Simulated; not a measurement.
# GaFe₃N: which moments are parallel?

GaFe₃N, cubic, space group Pm3̄m (No. 221). Collinear spins, PBEsol. Red arrows stand for moments up, blue ones for moments down; the arrows' direction in space is only a way to draw them. Other atoms are drawn small. Thin lines mark a cell that repeats in the calculation.

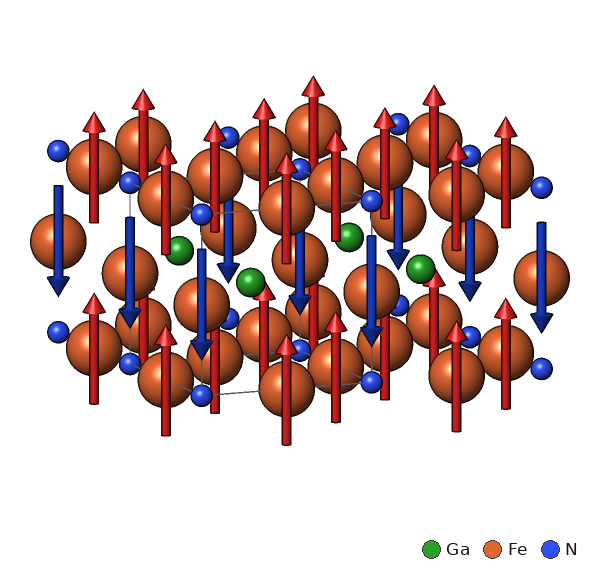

The Fe atoms carry 0.62 to 1.19 μB each, as the program attributes them to the atoms. The moments don't cancel: 1.84 μB remain in this cell. One run doesn't tell whether another order has a lower energy.

Measured cost: 27 s on 4 threads of Arm Neoverse V1, shared host (SCF, PBEsol, spin-polarised, GaFe3N, 5 atoms, k-mesh 10×10×10, cutoff 420 eV).
